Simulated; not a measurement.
# ScHCl: a trial structure relaxed, part 4 of 4

Aim: relax ScHCl from this start, LiBeP type (P4/nmm, No. 129), and see where it ends.

DFT PBE, scalar-relativistic, plane waves, PAW. Earlier steps stand in the parts before.

### Step 5. The relaxation (candidate A)

input.yaml reads:

```yaml
crystal:
  lattice:
    - [3.2742780691, 0.0, 0.0]
    - [0.0, 3.2742780691, 0.0]
    - [0.0, 0.0, 9.1117582548]
  atoms:
    - { symbol: Sc, position: [0.5, 0.0, 0.8593791723] }
    - { symbol: Sc, position: [0.0, 0.5, 0.1406208277] }
    - { symbol: H, position: [0.0, 0.0, 0.0] }
    - { symbol: H, position: [0.5, 0.5, 0.0] }
    - { symbol: Cl, position: [0.5, 0.0, 0.2980692199] }
    - { symbol: Cl, position: [0.0, 0.5, 0.7019307801] }
basis:
  ecutwfc: 420
kpoints:
  mp_grid: { grid: [12, 12, 4] }
hamiltonian:
  xc: pbe
scf:
  occupations: { method: gaussian, width: 0.1 }
output:
  forces: true
  stress: true
  eigenvalues: true
relax:
  adjacent_minimum: "off"
  f_tol: 0.01
  max_steps: 80
  cell: { stress_tol: 0.05 }
```

The run is started by

```bash
$ dft run input.yaml --threads 1 --pin off --max-ram 2560MiB --backend cpu --events-out ev --progress --plain --runs-dir out
```

Output:

```text
Warning: RAYON_NUM_THREADS=1 ignored (pool sized by the plan → 1); use --threads N
Engine: dft, aarch64-unknown-linux-gnu
Pseudopotentials: kind: paw
Pseudopotential: Sc, paw, valence charge 11, recommended cutoff 420 eV (normal), Sc.paw
Pseudopotential: H, paw, valence charge 1, recommended cutoff 420 eV (normal), H.paw
Pseudopotential: Cl, paw, valence charge 7, recommended cutoff 420 eV (normal), Cl.paw
Functional definition: PBE
  parameter kappa = 0.804
  parameter beta = 0.06672455060314922
  exchange = pbe_x(kappa = kappa, mu = beta*pi^2/3)
  correlation = pbe_c(beta = beta)
Crystal: 6 atoms, lattice volume = 97.686 Å³
Basis set: ecut = 420 eV, 1935 PW (Γ), exchange–correlation on 48×48×128 points (8 copies of the dense FFT grid, shifted against one another)
Bands: 25, of which v1, the nominal top of the filled ones, is band 19 counted from 1 (18 counted from 0)
Symmetry: 16 space group operations
Space group: P4/nmm (ITA 129), of the structure as read, at distance tolerance 4.6e-5 Å
k-points: 84 of 576
Non-local potential: Sc, projectors of the file, l = 0: 3, l = 1: 2, l = 2: 3, l = 3: 1
Non-local potential: H, projectors of the file, l = 0: 2, l = 1: 1
Non-local potential: Cl, projectors of the file, l = 0: 2, l = 1: 2, l = 2: 2
PAW form: soft (Blöchl's): semilocal exchange-correlation on the pseudo side does not see the compensation charge
PAW one-centre angular grid: Sc, 590 points (default); XC on 64 Gauss nodes
PAW one-centre angular grid: H, 110 points (default); XC on 64 Gauss nodes
PAW one-centre angular grid: Cl, 110 points (default); XC on 64 Gauss nodes
Initial density: superposition of atomic densities (neutral atoms: chi_scale 0, normalization atom), corrected by the library's trained network
Initial wavefunctions: pseudopotential atomic-orbital guess
Functional: x = pbe(κ = 0.804, μ = 0.2195149727645171), c = pbe(β = 0.06672455060314922)
SCF iter   1: F=—  HF=-6469.317086 eV  |F-HF|=—  |Δ(HF+E_count)|=         —  Δρ=5.49e-3  dr2=3.42e-2  ethr=1.77e-3  ⟨swp⟩=5.0  Hψ=9237  notcnv=0
preconditioner: auto → LDOS  [metal: Δε(μ)=0.012 eV  Ē_g=8.855 eV  σ=0.100 eV  W_gap=0.07  n_scr=18 (ndim 8)  ℏωp=17.6 eV  f_vac=0.122  D(μ)=5.12/eV (n_scr^D=56)  β→1.0]
SCF iter   2: F=—  HF=-6469.308637 eV  |F-HF|=—  |Δ(HF+E_count)|=   8.45e-3  Δρ=2.23e-3  dr2=3.12e-3  ethr=8.99e-5  ⟨swp⟩=2.4  Hψ=4274  notcnv=0  defer=67
SCF iter   3: F=—  HF=-6469.308982 eV  |F-HF|=—  |Δ(HF+E_count)|=   3.45e-4  Δρ=8.11e-4  dr2=1.07e-3  ethr=8.21e-6  ⟨swp⟩=2.2  Hψ=3364  notcnv=0  defer=67
SCF iter   4: F=—  HF=-6469.308962 eV  |F-HF|=—  |Δ(HF+E_count)|=   2.02e-5  Δρ=3.34e-4  dr2=1.62e-4  ethr=2.81e-6  ⟨swp⟩=2.0  Hψ=2735  notcnv=0  defer=67
SCF iter   5: F=—  HF=-6469.308934 eV  |F-HF|=—  |Δ(HF+E_count)|=   2.84e-5  Δρ=8.31e-5  dr2=2.22e-5  ethr=4.27e-7  ⟨swp⟩=2.0  Hψ=2690  notcnv=0  defer=67
SCF iter   6: F=—  HF=-6469.308868 eV  |F-HF|=—  |Δ(HF+E_count)|=   6.53e-5  Δρ=2.55e-5  dr2=2.21e-6  ethr=5.83e-8  ⟨swp⟩=2.1  Hψ=2793  notcnv=0  defer=64
SCF iter   7: F=—  HF=-6469.308868 eV  |F-HF|=—  |Δ(HF+E_count)|=   1.66e-7  Δρ=1.73e-5  dr2=3.86e-7  ethr=5.82e-9  ⟨swp⟩=2.0  Hψ=3408  notcnv=0  defer=64
SCF iter   8: F=-6469.308868 eV  HF=-6469.308868 eV  |F-HF|=1.41e-8  |Δ(HF+E_count)|=   8.07e-8  Δρ=4.77e-6  dr2=3.59e-8  ethr=2.63e-10  ⟨swp⟩=8.7  Hψ=8751  notcnv=0
SCF 1 converged in 8 iterations: F = -6469.308868 eV  dr2 = 3.59e-8
relax step   1: F+E_penalty+E_count = -6469.30886813 eV  Δ(F+E_penalty+E_count) = +0.000e0 eV  max|allowed force component| = 7.358e-2 eV/Å  Δτ_max = 0.0000 Å  P = -0.101 GPa  Ω = 97.686 Å³  (8 SCF iters, dr2 threshold 1.00e-7 eV, accepted)
Crystal: 6 atoms, lattice volume = 97.781 Å³
Basis set: ecut = 420 eV, 1943 PW (Γ), exchange–correlation on 48×48×128 points (8 copies of the dense FFT grid, shifted against one another)
Initial density: handed on by an earlier stage of this run
Initial wavefunctions: those handed on with the density
iter 1 solved again at ethr=1.89e-5 eV; its pass at ethr=3.10e-3 eV (dr2=7.17e-3 eV) is discarded
SCF iter   1: F=—  HF=-6469.311175 eV  |F-HF|=—  |Δ(HF+E_count)|=         —  Δρ=1.72e-3  dr2=7.32e-3  ethr=1.89e-5  ⟨swp⟩=1.7  Hψ=9930  notcnv=0
preconditioner: auto → LDOS  [metal: Δε(μ)=0.028 eV  Ē_g=8.924 eV  σ=0.100 eV  W_gap=0.15  n_scr=18 (ndim 8)  ℏωp=17.6 eV  f_vac=0.126  D(μ)=5.15/eV (n_scr^D=56)  β→1.0]
SCF iter   2: F=—  HF=-6469.309454 eV  |F-HF|=—  |Δ(HF+E_count)|=   1.72e-3  Δρ=1.17e-3  dr2=1.04e-3  ethr=1.89e-5  ⟨swp⟩=2.0  Hψ=3541  notcnv=0
SCF iter   3: F=—  HF=-6469.309373 eV  |F-HF|=—  |Δ(HF+E_count)|=   8.07e-5  Δρ=4.02e-4  dr2=4.22e-4  ethr=2.73e-6  ⟨swp⟩=2.0  Hψ=3552  notcnv=0
SCF iter   4: F=—  HF=-6469.309314 eV  |F-HF|=—  |Δ(HF+E_count)|=   5.93e-5  Δρ=1.38e-4  dr2=9.70e-5  ethr=1.11e-6  ⟨swp⟩=2.6  Hψ=3402  notcnv=0
SCF iter   5: F=—  HF=-6469.309240 eV  |F-HF|=—  |Δ(HF+E_count)|=   7.40e-5  Δρ=4.06e-5  dr2=7.90e-6  ethr=2.55e-7  ⟨swp⟩=2.0  Hψ=2598  notcnv=0
SCF iter   6: F=—  HF=-6469.309239 eV  |F-HF|=—  |Δ(HF+E_count)|=   1.44e-6  Δρ=1.48e-5  dr2=4.29e-7  ethr=2.08e-8  ⟨swp⟩=2.1  Hψ=2791  notcnv=0
SCF iter   7: F=-6469.309239 eV  HF=-6469.309239 eV  |F-HF|=1.14e-8  |Δ(HF+E_count)|=   3.06e-8  Δρ=4.88e-6  dr2=2.57e-8  ethr=8.90e-10  ⟨swp⟩=5.7  Hψ=8417  notcnv=0
SCF 2 converged in 7 iterations: F = -6469.309239 eV  dr2 = 2.57e-8
relax step   2: F+E_penalty+E_count = -6469.30923863 eV  Δ(F+E_penalty+E_count) = -3.705e-4 eV  max|allowed force component| = 5.861e-2 eV/Å  Δτ_max = 0.0117 Å  P = -0.153 GPa  Ω = 97.781 Å³  energy of the carried Pulay correction = -3.089e-5 eV  (7 SCF iters, dr2 threshold 3.38e-7 eV, accepted)
Crystal: 6 atoms, lattice volume = 98.242 Å³
iter 1 solved again at ethr=2.33e-5 eV; its pass at ethr=3.10e-3 eV (dr2=8.86e-3 eV) is discarded
SCF iter   1: F=—  HF=-6469.311463 eV  |F-HF|=—  |Δ(HF+E_count)|=         —  Δρ=1.65e-3  dr2=8.68e-3  ethr=2.33e-5  ⟨swp⟩=1.4  Hψ=9841  notcnv=0
preconditioner: auto → LDOS  [metal: Δε(μ)=0.010 eV  Ē_g=8.952 eV  σ=0.100 eV  W_gap=0.05  n_scr=18 (ndim 8)  ℏωp=17.6 eV  f_vac=0.131  D(μ)=5.32/eV (n_scr^D=56)  β→1.0]
SCF iter   2: F=—  HF=-6469.310124 eV  |F-HF|=—  |Δ(HF+E_count)|=   1.34e-3  Δρ=1.50e-3  dr2=2.66e-3  ethr=2.28e-5  ⟨swp⟩=2.1  Hψ=3022  notcnv=0
SCF iter   3: F=—  HF=-6469.309350 eV  |F-HF|=—  |Δ(HF+E_count)|=   7.74e-4  Δρ=3.06e-4  dr2=5.02e-4  ethr=7.01e-6  ⟨swp⟩=2.0  Hψ=3078  notcnv=0
SCF iter   4: F=—  HF=-6469.309267 eV  |F-HF|=—  |Δ(HF+E_count)|=   8.35e-5  Δρ=1.20e-4  dr2=6.96e-5  ethr=1.32e-6  ⟨swp⟩=2.0  Hψ=2661  notcnv=0
SCF iter   5: F=—  HF=-6469.309189 eV  |F-HF|=—  |Δ(HF+E_count)|=   7.79e-5  Δρ=3.37e-5  dr2=1.99e-6  ethr=1.83e-7  ⟨swp⟩=2.0  Hψ=2756  notcnv=0
SCF iter   6: F=-6469.309189 eV  HF=-6469.309189 eV  |F-HF|=2.40e-8  |Δ(HF+E_count)|=   7.07e-8  Δρ=1.05e-5  dr2=7.74e-8  ethr=6.90e-10  ⟨swp⟩=7.3  Hψ=9944  notcnv=0
SCF 3 converged in 6 iterations: F = -6469.309189 eV  dr2 = 7.74e-8
relax step   3: F+E_penalty+E_count = -6469.30918890 eV  Δ(F+E_penalty+E_count) = +4.974e-5 eV  max|allowed force component| = 3.326e-2 eV/Å  Δτ_max = 0.0242 Å  P = -0.013 GPa  Ω = 98.242 Å³  energy of the carried Pulay correction = -1.809e-4 eV  (6 SCF iters, dr2 threshold 2.62e-7 eV, accepted)
[... 10 lines left out ...]
relax step   4: F+E_penalty+E_count = -6469.30990351 eV  Δ(F+E_penalty+E_count) = -7.146e-4 eV  max|allowed force component| = 5.518e-3 eV/Å  Δτ_max = 0.0112 Å  P = +0.021 GPa  Ω = 97.944 Å³  energy of the carried Pulay correction = -8.385e-5 eV  (6 SCF iters, dr2 threshold 2.16e-7 eV, accepted)
[... 11 lines left out ...]
relax step   5: F+E_penalty+E_count = -6469.30993734 eV  Δ(F+E_penalty+E_count) = -3.384e-5 eV  max|allowed force component| = 2.962e-3 eV/Å  Δτ_max = 0.0074 Å  P = +0.011 GPa  Ω = 98.241 Å³  energy of the carried Pulay correction = -1.805e-4 eV  (7 SCF iters, dr2 threshold 1.32e-8 eV, accepted)
[... 16 lines left out ...]
relax step   6: F+E_penalty+E_count = -6469.30982128 eV  Δ(F+E_penalty+E_count) = +1.161e-4 eV  max|allowed force component| = 9.750e-4 eV/Å  Δτ_max = 0.0292 Å  P = +0.020 GPa  Ω = 99.302 Å³  energy of the carried Pulay correction = -5.229e-4 eV  (10 SCF iters, accepted)
[... 14 lines left out ...]
relax step   7: F+E_penalty+E_count = -6469.30975050 eV  Δ(F+E_penalty+E_count) = +7.078e-5 eV  max|allowed force component| = 4.525e-4 eV/Å  Δτ_max = 0.0056 Å  P = -0.005 GPa  Ω = 99.551 Å³  energy of the carried Pulay correction = -6.027e-4 eV  (9 SCF iters, accepted)
Initial wavefunctions: pseudopotential atomic-orbital guess (no wavefunctions were taken with the density)
iter 1 solved again at ethr=1.09e-8 eV; its pass at ethr=3.10e-3 eV (dr2=4.16e-6 eV) is discarded
SCF iter   1: F=—  HF=-6469.310253 eV  |F-HF|=—  |Δ(HF+E_count)|=         —  Δρ=9.21e-5  dr2=3.81e-7  ethr=1.09e-8  ⟨swp⟩=4.5  Hψ=16044  notcnv=0
preconditioner: auto → LDOS  [metal: Δε(μ)=0.007 eV  Ē_g=8.907 eV  σ=0.100 eV  W_gap=0.04  n_scr=18 (ndim 8)  ℏωp=17.5 eV  f_vac=0.142  D(μ)=5.24/eV (n_scr^D=56)  β→1.0]
SCF iter   2: F=—  HF=-6469.310420 eV  |F-HF|=—  |Δ(HF+E_count)|=   1.66e-4  Δρ=5.50e-6  dr2=1.90e-8  ethr=1.00e-9  ⟨swp⟩=2.6  Hψ=4026  notcnv=0
SCF iter   3: F=—  HF=-6469.310420 eV  |F-HF|=—  |Δ(HF+E_count)|=   1.10e-8  Δρ=1.47e-6  dr2=1.74e-9  ethr=5.00e-11  ⟨swp⟩=2.0  Hψ=3753  notcnv=0
SCF iter   4: F=—  HF=-6469.310420 eV  |F-HF|=—  |Δ(HF+E_count)|=  4.47e-10  Δρ=3.20e-7  dr2=2.52e-10  ethr=4.57e-12  ⟨swp⟩=2.0  Hψ=3481  notcnv=0
SCF iter   5: F=—  HF=-6469.310420 eV  |F-HF|=—  |Δ(HF+E_count)|=  4.55e-11  Δρ=2.09e-7  dr2=1.17e-10  ethr=1.00e-12  ⟨swp⟩=6.0  Hψ=8256  notcnv=0
SCF iter   6: F=-6469.310420 eV  HF=-6469.310420 eV  |F-HF|=9.09e-13  |Δ(HF+E_count)|=  1.09e-11  Δρ=5.55e-8  dr2=6.30e-12  ethr=1.00e-12  ⟨swp⟩=4.0  Hψ=6461  notcnv=0
SCF 8 converged in 6 iterations: F = -6469.310420 eV  dr2 = 6.30e-12
relax step   8: F+E_penalty+E_count = -6469.31041966 eV  Δ(F+E_penalty+E_count) = -6.692e-4 eV  max|allowed force component| = 5.205e-4 eV/Å  Δτ_max = 0.0000 Å  P = -0.001 GPa  Ω = 99.551 Å³  stress off target by 6.45e-3 GPa  SCF on the basis re-selected at this cell (its energy is not comparable with the rows above)  (6 SCF iters)
basis re-selected at this cell: Δ(F+E_penalty+E_count) = -6.692e-4 eV, ΔP = +0.003 GPa vs the last step (what re-selecting the basis moved, of the pressure what is left beyond the Pulay correction that the steps carried, after the strain that the cell walked since its last selection, with what the two solves' SCF thresholds leave and, on support functions, any second-order correction that the steps lacked; it is no measure of the basis error at this ecutwfc). This SCF's stress stands 6.45e-3 GPa from its target on what of the cell is left free (relax.cell.stress_tol is 5.00e-2 GPa) and its largest allowed force component is 5.21e-4 eV/Å (relax.f_tol is 1.00e-2 eV/Å): within both
SCF converged after 6 iterations
Free energy (F): -6469.310420 eV
Harris-Foulkes:  -6469.310420 eV  (|F-HF|=9.09e-13)
Internal energy: -6469.284200 eV  (E = F + TS)
E sigma→0 (E₀):  -6469.297310 eV
Entropy (-TS):   -0.026220 eV (-4.370 meV/atom)
Fermi energy:    7.944907 eV
--- Per-component energies (eV) ---
  E_band       = -407.758438
  E_kinetic    = 878.695518
  E_local      = -3265.703653  (includes V_loc(G=0)·N_el)
  E_nonlocal   = 226.358117
  E_hartree    = 1255.805385
  E_xc         = -444.349973
  E_vxc        = -530.345886  (∫ρ·V_xc dr)
  E_paw        = -3231.326173  (= ΣΔE_a)
  E_vpaw       = -228.370997  (= ΣTr[D̂ρ^β])
  E_aug_tail   = -0.002227  (compensation charges beyond the density's cutoff)
  E_ewald      = -1888.761192
  E_smearing   = -0.026220  (= −TS)
  E_closure    = 0.000000  (closes the sum)
  Σ components = -6469.310420   (vs F -6469.310420, Δ=0.00e0)
--- Forces (eV/Å), atoms counted from 1 ---
  atom   1  Sc     0.00000000     0.00000000    -0.00006181
  atom   2  Sc     0.00000000     0.00000000     0.00006181
  atom   3  H      0.00000000     0.00000000    -0.00000000
  atom   4  H      0.00000000     0.00000000     0.00000000
  atom   5  Cl     0.00000000     0.00000000    -0.00052053
  atom   6  Cl     0.00000000     0.00000000     0.00052053
  max |Σ_I F_I| component: 6.51e-19 eV/Å
--- Stress (GPa, compression-positive) ---
       -0.004977       0.000000       0.000000
        0.000000      -0.004977       0.000000
        0.000000       0.000000       0.006448
  P = ⅓ Tr σ = -0.0012 GPa (-0.012 kbar)
--- Band table (eV; the first three rows and the last of 84) ---
  k-point 0: bands = ["-42.2577", "-42.2358", "-20.9964", "-20.8434", "-20.8340", "-20.8340", "-20.7966", "-20.7966", "-9.8781", "-9.8211", "-0.6476", "1.6526", "2.4668", "3.3371", "3.3371", "3.3587", "3.3587", "4.0460", "7.1823", "7.9559", "9.1685", "9.3030", "9.3030", "10.1166", "10.3702"]
  k-point 1: bands = ["-42.2577", "-42.2358", "-20.9964", "-20.8434", "-20.8340", "-20.8340", "-20.7966", "-20.7966", "-9.8699", "-9.8295", "-0.6243", "1.4768", "2.6642", "3.3366", "3.3366", "3.3593", "3.3593", "4.0462", "7.1813", "7.8411", "9.1763", "9.3041", "9.3041", "10.1167", "10.3702"]
  k-point 2: bands = ["-42.2577", "-42.2358", "-20.9964", "-20.8434", "-20.8340", "-20.8340", "-20.7966", "-20.7966", "-9.8524", "-9.8472", "-0.5996", "1.3417", "2.8217", "3.3360", "3.3360", "3.3598", "3.3598", "4.0462", "7.1803", "7.7261", "9.1855", "9.3053", "9.3053", "10.1167", "10.2631"]
  k-point 83: bands = ["-42.2041", "-42.2041", "-21.0643", "-21.0643", "-20.9835", "-20.9835", "-20.8451", "-20.8451", "-8.9929", "-8.9929", "1.0638", "1.0638", "1.1035", "1.1035", "2.3620", "2.3620", "2.6568", "2.6568", "7.9752", "7.9752", "9.7387", "9.7387", "10.4356", "10.4356", "11.0455"]
--- Relaxed structure (7 steps of the walk, 7 accepted, 1 SCFs on fresh bases) ---
  F+E_penalty+E_count = -6469.31041966 eV   max|allowed force component| = 5.205e-4 eV/Å   (the final SCF, on the basis selected at the relaxed cell)
  cell:  # Å, volume = 99.5515 Å³
    - [3.271136976098161, -1.5617846925492759e-34, 0.0]
    - [-1.5617846925492759e-34, 3.271136976098161, 0.0]
    - [0.0, 0.0, 9.303582644108394]
  atoms:
    - { symbol: Sc, position: [0.5, -2.0678901784897787e-36, 0.8614594789460732] }
    - { symbol: Sc, position: [5.211849135045542e-35, 0.5, 0.1385405210539268] }
    - { symbol: H, position: [1.0887058847123053e-34, 1.2148854798627463e-35, 4.438718379169696e-34] }
    - { symbol: H, position: [0.5, 0.5, 6.341026255956709e-35] }
    - { symbol: Cl, position: [0.5, -3.1994856372744674e-35, 0.2913846289121762] }
    - { symbol: Cl, position: [-1.847698168743184e-34, 0.5, 0.7086153710878239] }
```

Wall time 1.9 min (1 thread of Arm Neoverse V2, shared host); peak memory 0.47 GiB.

Relaxation path:

```
step  E - E(step 1) (eV/cell)  largest force component (eV/Å)  pressure (GPa)  volume (Å³)
   1                   0.0000                          0.0736           -0.10        97.69
   2                  -0.0004                          0.0586           -0.15        97.78
   3                  -0.0003                          0.0333           -0.01        98.24
   4                  -0.0010                          0.0055            0.02        97.94
   5                  -0.0011                          0.0030            0.01        98.24
   6                  -0.0010                          0.0010            0.02        99.30
   7                  -0.0009                          0.0005            0.00        99.55
   8                  -0.0016                          0.0005            0.00        99.55
```

Step 1 is the start. Step 8 repeats the geometry before it on a plane-wave basis chosen anew for that cell, so its energy need not be comparable with the rows above.

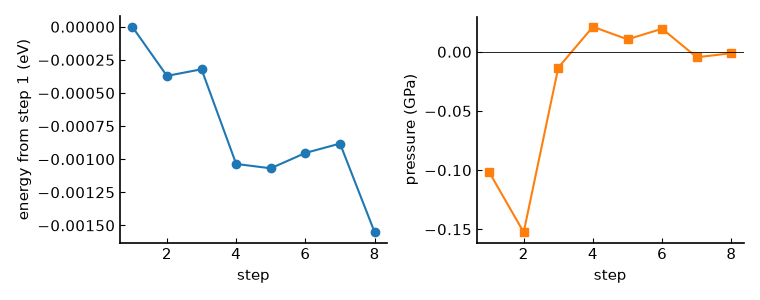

Energy and pressure along the relaxation.

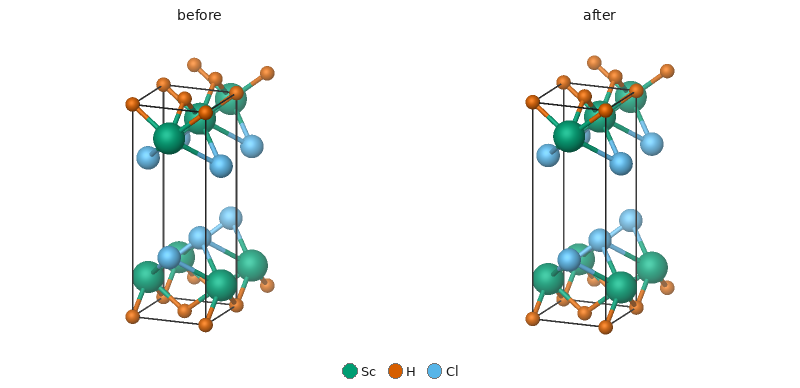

Before and after, at one scale.

|  | before | after | change |
| --- | --- | --- | --- |
| a (Å) | 3.274 | 3.271 | -0.1 % |
| b (Å) | 3.274 | 3.271 | -0.1 % |
| c (Å) | 9.112 | 9.304 | +2.1 % |
| volume (Å³/atom) | 16.28 | 16.59 | +1.9 % |
| shortest distance (Å) | 2.079 | 2.082 | +0.2 % |
| space group (0.01 Å) | P4/nmm | P4/nmm | same |

Forces and stress were held to the start's 16 operations: a distortion of lower symmetry was not tested.

### Step 6. What came out

The summary covers parts 1 to 4.

Formation energies count from the elements, computed with the same settings in runs not shown here.

Rows marked E are candidates relaxed earlier by the same steps.

```
candidate                                                            start  space group at the end  atoms  volume (Å³/atom)  energy above the lowest (meV/atom)  gap on the mesh (eV)  formation energy (eV/atom)
       E1  structure listed in a database for this formula (R-3m, No. 166)                    R-3m      6             17.24                                 0.0                  0.00                      -1.390
        A                                     LiBeP type (P4/nmm, No. 129)                  P4/nmm      6             16.59                               216.3                  0.00                      -1.174
       E3                                     KLiSe type (P4/nmm, No. 129)                  P4/nmm      6             16.57                               216.3                  0.00                      -1.174
       E2                                      LaSF type (P4/nmm, No. 129)                  P4/nmm      6             16.51                               663.1                  0.00                      -0.727
```

What this shows: The lowest is E1, in R-3m; A follows 216 meV/atom higher. The ranking holds among these candidates alone. With -1.39 eV/atom the lowest lies under the elements, which doesn't yet make it stable against other compounds of them. Layers here are held mostly by dispersion, which this level lacks, so their spacing and the stiffness across them are unreliable there.
